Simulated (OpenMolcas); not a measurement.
Multiconfigurational calculation, with input and output: Fe³⁺

- system: Fe³⁺, among 3 point charges of −1.5 e at 1.73 Å, trigonal planar (D3h), whose field is part of the energies.
- method: state-averaged SS-CASPT2, IPEA shift 0.25, imaginary shift 0.1 hartree, closed shells 3s 3p correlated, active space 5 electrons in the shell 3d, basis ANO-RCC-VTZP, DKH2 scalar Hamiltonian, spin-orbit coupling by RASSI with atomic mean-field integrals (OpenMolcas)

## Input
```
&GATEWAY
Coord
1

Fe 0.0 0.0 0.0
Basis=ANO-RCC-VTZP
Group=NoSym
NoMove
AngMom=0.0 0.0 0.0
AMFI
XField
3 Angstrom 0
1.730000 0.000000 0.000000 -1.500000
-0.865000 1.498224 0.000000 -1.500000
-0.865000 -1.498224 0.000000 -1.500000
&SEWARD
&RASSCF
FileOrb=start.orb
Symmetry=1
Spin=6
nActEl=5 0 0
Inactive=9
Ras2=5
CIRoot=1 1 1
SDav=1
CIMx=300
Iter=120 100
PrWF=0.3
OrbListing=Nothing
MaxOrb=0
>>> COPY $Project.JobIph JOB001
&RASSCF
FileOrb=start.orb
Symmetry=1
Spin=4
nActEl=5 0 0
Inactive=9
Ras2=5
CIRoot=24 24 1
SDav=24
CIMx=300
Iter=120 100
PrWF=0.3
OrbListing=Nothing
MaxOrb=0
>>> COPY $Project.JobIph JOB002
&RASSCF
FileOrb=start.orb
Symmetry=1
Spin=2
nActEl=5 0 0
Inactive=9
Ras2=5
CIRoot=75 75 1
SDav=75
CIMx=300
Iter=120 100
PrWF=0.3
OrbListing=Nothing
MaxOrb=0
>>> COPY $Project.JobIph JOB003
&RASSI
NrOfJobIphs=3 1 24 75
1
1 2 3 4 5 6 7 8 9 10 11 12 13 14 15 16 17 18 19 20 21 22 23 24
1 2 3 4 5 6 7 8 9 10 11 12 13 14 15 16 17 18 19 20 21 22 23 24 25 26 27
28 29 30 31 32 33 34 35 36 37 38 39 40 41 42 43 44 45 46 47 48 49 50 51
52 53 54 55 56 57 58 59 60 61 62 63 64 65 66 67 68 69 70 71 72 73 74 75
IphNames
JOB001
JOB002
JOB003
EJob
SpinOrbit
DIPRint=1.0
SOCoupling=1000.0
Subsets=2
Property=9
'ANGMOM' 1 'ANGMOM' 2 'ANGMOM' 3 'MLTPL  1' 1 'MLTPL  1' 2 'MLTPL  1' 3
'AMFI' 1 'AMFI' 2 'AMFI' 3
SOProperty=3
'ANGMOM' 1 'ANGMOM' 2 'ANGMOM' 3
>>> COPY JOB001 $Project.JobIph
&CASPT2
Multistate=1 1
Frozen=5
IPEA=0.25
Imaginary=0.1
MaxIter=60
WThr=0.0 0.3 0.05
PrWF=0.5
NoMix
>>> COPY JOB002 $Project.JobIph
&CASPT2
Multistate=24 1 2 3 4 5 6 7 8 9 10 11 12 13 14 15 16 17 18 19 20 21 22
23 24
NoMult
Frozen=5
IPEA=0.25
Imaginary=0.1
MaxIter=60
WThr=0.0 0.3 0.05
PrWF=0.5
NoMix
>>> COPY JOB003 $Project.JobIph
&CASPT2
Multistate=75 1 2 3 4 5 6 7 8 9 10 11 12 13 14 15 16 17 18 19 20 21 22
23 24 25 26 27 28 29 30 31 32 33 34 35 36 37 38 39 40 41 42 43 44 45 46
47 48 49 50 51 52 53 54 55 56 57 58 59 60 61 62 63 64 65 66 67 68 69 70
71 72 73 74 75
NoMult
Frozen=5
IPEA=0.25
Imaginary=0.1
MaxIter=60
WThr=0.0 0.3 0.05
PrWF=0.5
NoMix
```

The file start.orb holds starting orbitals from an earlier step. A driver script formed the levels outside the program, from RASSI's spin-orbit matrix and the CASPT2 energies (for multi-state variants, the effective Hamiltonian), averaged over the components of each term or state. The log and the time are those of the CASPT2 step.

Run as:
```bash
OMP_NUM_THREADS=1 MOLCAS_MEM=1689 MOLCAS_PROJECT=a pymolcas a.inp > a.log  # once for each step of the input, in one work folder
```

## The program's output (extracts)
```
--- CASPT2 ---
Orbital specifications:
      -----------------------

      Symmetry species                           1
                                                 a
      Frozen orbitals                            5
      Inactive orbitals                          4
      Active orbitals                            5
      Secondary orbitals                        45
      Deleted orbitals                           0
      Number of basis functions                 59
Type of calculation                        SS-CASPT2
      Fock operator                              state-specific
      IPEA shift                                 0.25
      Real shift                                 0.00
      Imaginary shift                            0.10
      The input orbitals will be transformed to quasi-canonical
Reference energy:       -1273.6245481747
      E2 (Non-variational):      -0.3748599620
      Shift correction:          -0.0000693020
      E2 (Variational):          -0.3749292640
      Total energy:           -1273.9994774387
      Residual norm:              0.0000002865
      Reference weight:           0.95715
      Contributions to the CASPT2 correlation energy
      Active & Virtual Only:         -0.0734420935
      One Inactive Excited:          -0.1973363116
      Two Inactive Excited:          -0.1040815570
::    CASPT2 Root  1     Total energy:  -1273.99947744
--- CASPT2 ---
Orbital specifications:
      -----------------------

      Symmetry species                           1
                                                 a
      Frozen orbitals                            5
      Inactive orbitals                          4
      Active orbitals                            5
      Secondary orbitals                        45
      Deleted orbitals                           0
      Number of basis functions                 59
Type of calculation                        SS-CASPT2
      Fock operator                              state-specific
      IPEA shift                                 0.25
      Real shift                                 0.00
      Imaginary shift                            0.10
      The input orbitals will be transformed to quasi-canonical
Reference energy:       -1273.4648250207
      E2 (Non-variational):      -0.3932868094
      Shift correction:          -0.0000838153
      E2 (Variational):          -0.3933706247
      Total energy:           -1273.8581956454
      Residual norm:              0.0000006280
      Reference weight:           0.95370
      Contributions to the CASPT2 correlation energy
      Active & Virtual Only:         -0.0839573047
      One Inactive Excited:          -0.2052942602
      Two Inactive Excited:          -0.1040352446
Reference energy:       -1273.4647729090
      E2 (Non-variational):      -0.3932941929
      Shift correction:          -0.0000849910
      E2 (Variational):          -0.3933791839
      Total energy:           -1273.8581520929
      Residual norm:              0.0000006295
      Reference weight:           0.95364
      Contributions to the CASPT2 correlation energy
      Active & Virtual Only:         -0.0839748802
      One Inactive Excited:          -0.2052818276
      Two Inactive Excited:          -0.1040374851
::    CASPT2 Root  1     Total energy:  -1273.85819565
::    CASPT2 Root  2     Total energy:  -1273.85815209
::    CASPT2 Root  3     Total energy:  -1273.85731070
::    CASPT2 Root  4     Total energy:  -1273.85728935
::    CASPT2 Root  5     Total energy:  -1273.85304427
::    CASPT2 Root  6     Total energy:  -1273.85304418
::    CASPT2 Root  7     Total energy:  -1273.84935943
::    CASPT2 Root  8     Total energy:  -1273.84637237
::    CASPT2 Root  9     Total energy:  -1273.84652334
::    CASPT2 Root 10     Total energy:  -1273.84570951
::    CASPT2 Root 11     Total energy:  -1273.84570891
::    CASPT2 Root 12     Total energy:  -1273.82982645
::    CASPT2 Root 13     Total energy:  -1273.82879416
::    CASPT2 Root 14     Total energy:  -1273.82885696
::    CASPT2 Root 15     Total energy:  -1273.81475753
::    CASPT2 Root 16     Total energy:  -1273.80482874
::    CASPT2 Root 17     Total energy:  -1273.80482954
::    CASPT2 Root 18     Total energy:  -1273.75207337
::    CASPT2 Root 19     Total energy:  -1273.73974837
::    CASPT2 Root 20     Total energy:  -1273.73974798
::    CASPT2 Root 21     Total energy:  -1273.73672163
::    CASPT2 Root 22     Total energy:  -1273.73679197
::    CASPT2 Root 23     Total energy:  -1273.72731993
::    CASPT2 Root 24     Total energy:  -1273.72745078
--- CASPT2 ---
Orbital specifications:
      -----------------------

      Symmetry species                           1
                                                 a
      Frozen orbitals                            5
      Inactive orbitals                          4
      Active orbitals                            5
      Secondary orbitals                        45
      Deleted orbitals                           0
      Number of basis functions                 59
Type of calculation                        SS-CASPT2
      Fock operator                              state-specific
      IPEA shift                                 0.25
      Real shift                                 0.00
      Imaginary shift                            0.10
      The input orbitals will be transformed to quasi-canonical
Reference energy:       -1273.3896849639
      E2 (Non-variational):      -0.3946513946
      Shift correction:          -0.0000835773
      E2 (Variational):          -0.3947349718
      Total energy:           -1273.7844199357
      Residual norm:              0.0000002337
      Reference weight:           0.95379
      Contributions to the CASPT2 correlation energy
      Active & Virtual Only:         -0.0829441500
      One Inactive Excited:          -0.2143503183
      Two Inactive Excited:          -0.0973569263
Reference energy:       -1273.3896849636
      E2 (Non-variational):      -0.3945440774
      Shift correction:          -0.0000834871
      E2 (Variational):          -0.3946275645
      Total energy:           -1273.7843125281
      Residual norm:              0.0000002375
      Reference weight:           0.95382
      Contributions to the CASPT2 correlation energy
      Active & Virtual Only:         -0.0829144622
      One Inactive Excited:          -0.2142801290
      Two Inactive Excited:          -0.0973494863
::    CASPT2 Root  1     Total energy:  -1273.78441994
::    CASPT2 Root  2     Total energy:  -1273.78431253
::    CASPT2 Root  3     Total energy:  -1273.78443421
::    CASPT2 Root  4     Total energy:  -1273.78441685
::    CASPT2 Root  5     Total energy:  -1273.78540073
::    CASPT2 Root  6     Total energy:  -1273.78539074
::    CASPT2 Root  7     Total energy:  -1273.78505757
::    CASPT2 Root  8     Total energy:  -1273.78353323
::    CASPT2 Root  9     Total energy:  -1273.78353323
::    CASPT2 Root 10     Total energy:  -1273.77991815
::    CASPT2 Root 11     Total energy:  -1273.77991817
::    CASPT2 Root 12     Total energy:  -1273.78002840
::    CASPT2 Root 13     Total energy:  -1273.78002897
::    CASPT2 Root 14     Total energy:  -1273.77102121
::    CASPT2 Root 15     Total energy:  -1273.77103337
::    CASPT2 Root 16     Total energy:  -1273.76850765
::    CASPT2 Root 17     Total energy:  -1273.76845773
::    CASPT2 Root 18     Total energy:  -1273.76620405
::    CASPT2 Root 19     Total energy:  -1273.76620529
::    CASPT2 Root 20     Total energy:  -1273.76321960
::    CASPT2 Root 21     Total energy:  -1273.76770818
::    CASPT2 Root 22     Total energy:  -1273.76256726
::    CASPT2 Root 23     Total energy:  -1273.76256685
::    CASPT2 Root 24     Total energy:  -1273.75592545
::    CASPT2 Root 25     Total energy:  -1273.75596596
::    CASPT2 Root 26     Total energy:  -1273.75596658
::    CASPT2 Root 27     Total energy:  -1273.75595191
::    CASPT2 Root 28     Total energy:  -1273.75134547
::    CASPT2 Root 29     Total energy:  -1273.75132914
::    CASPT2 Root 30     Total energy:  -1273.74922646
```

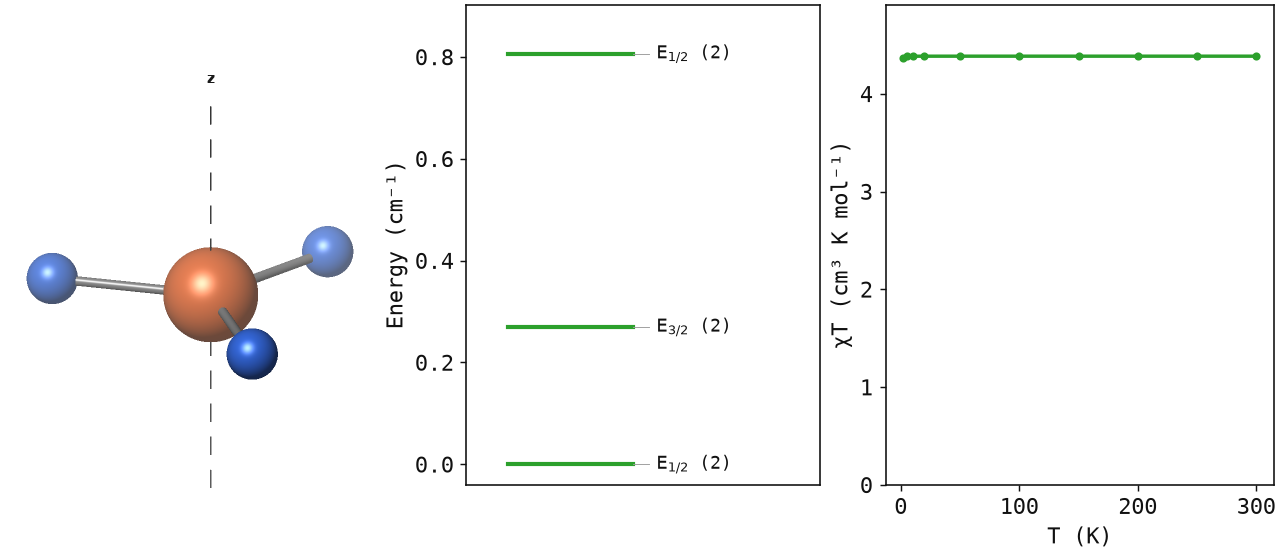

Fe³⁺ (3d⁵) among 3 point charges of −1.5 e at 1.73 Å, arranged as: trigonal planar (D3h), with its levels and susceptibility. Labels give the representation in O, Td, D4 or D3 as the site allows (double group for half-integer spin) where it could be assigned and, in brackets, the degeneracy; spin-free states, where drawn, share the zero of the spin-orbit levels. Powder susceptibility by Van Vleck's formula. The ground level is E₁/₂, a Kramers doublet, 100 % from states of spin multiplicity 6. Its principal g values are 2.00, 6.01 and 6.01, easy-plane. The next level lies at 0.27 cm⁻¹ (E₃/₂). χT is 4.37 cm³ K mol⁻¹ at 2 K and 4.39 at 300 K, an effective moment of 5.92 μB.

## Summary

- outcome: converged
- energy of the lowest spin-free term: −1273.99948 hartree
- energy of the lowest spin-orbit level: −1273.99962 hartree
- CASPT2 correlation energy: −0.3749 hartree
- largest spread among components of a term: 33.1 cm⁻¹
- lowest reference weight: 0.945
- hardware: 1 thread of Intel Xeon @ 2.50GHz (Skylake/Cascade Lake), 64 GiB of memory available, shared host
- wall time: 35 s

## Remarks

To bear in mind: point charges lack covalency, field too small at true ligand charges; small active space favours high spin, ground spin may be wrong.
